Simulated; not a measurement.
# Mn_Al in AlN: formation energy and charge states

Mn on an Al site (Mn_Al) in AlN (P6₃mc), in a supercell of 72 atoms, by r²SCAN. Formation energies are given with chemical potentials of the pure elements. For Al that is the Al-rich limit. Other conditions shift all charge states alike, by an amount that depends on the compounds of Mn too. Each straight piece belongs to one charge state, whose charge is the slope; dots mark the transition levels.

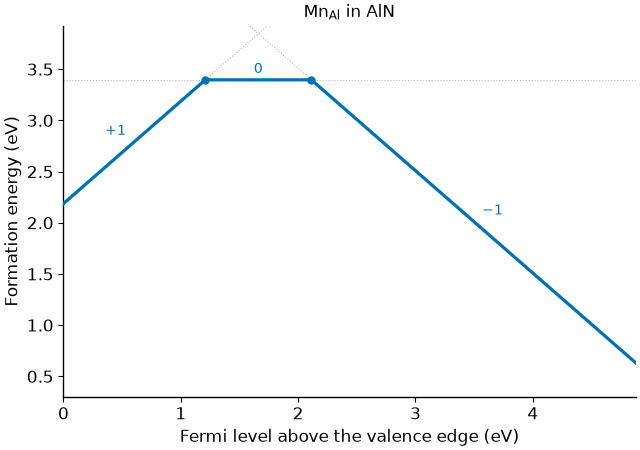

As the Fermi level rises through the gap, the lowest state goes +1 → 0 → −1. The transition levels are ε(+1/0) = 1.21 eV and ε(0/−1) = 2.11 eV above the valence edge.

Charge states from +1 to −2 were run. In charge state −2 carriers would sit in a band of the host, so it is left out. The corrections for finite cell size reach 0.38 eV. The gap is 4.88 eV in r²SCAN, as a rule still less than the measured one. Mn is taken from the pure element. If one of its compounds is more stable under these conditions, the defect costs more, by the same amount in every charge state.

Values given without a source come from calculations.

Measured cost of this study's runs, whether or not they are used above, all on 8 threads of AMD EPYC 9B45 (Zen 5), shared host:

| run | level | formula | atoms | charge | k-mesh | cutoff | runs | wall time |
| --- | --- | --- | --- | --- | --- | --- | --- | --- |
| relaxation of atoms | r2SCAN | MnAl35N36 | 72 | -2 to 0 | 1×1×1 | 500 eV | 2 | 19 to 38 s each |
| relaxation of atoms | r2SCAN, spin-polarised | MnAl35N36 | 72 | -2 to +1 | 1×1×1 | 500 eV | 9 | 29 to 99 s each |
| relaxation of atoms and bands | r2SCAN | AlN | 8 | 0 | 3×3×1 | 500 eV | 1 | 2.1 s |
| SCF, from a saved state | r2SCAN | MnAl35N36 | 72 | -2 to 0 | 2×2×2 | 500 eV | 10 | 11 to 15 s each |
| SCF and fields at the nuclei, from a saved state | r2SCAN, spin-polarised | MnAl35N36 | 72 | -2 to +1 | 2×2×2 | 500 eV | 9 | 35 to 76 s each |
| SCF and bands | r2SCAN | AlN | 8 | 0 | 6×6×2 | 500 eV | 1 | 1.4 s |
| place-levels (post-processing) | r2SCAN | MnAl35N36 | 72 | 0 | – | – | 1 | 0.8 s |

Each time is that of one step. Some steps read the files of earlier runs, which need not all be listed here.
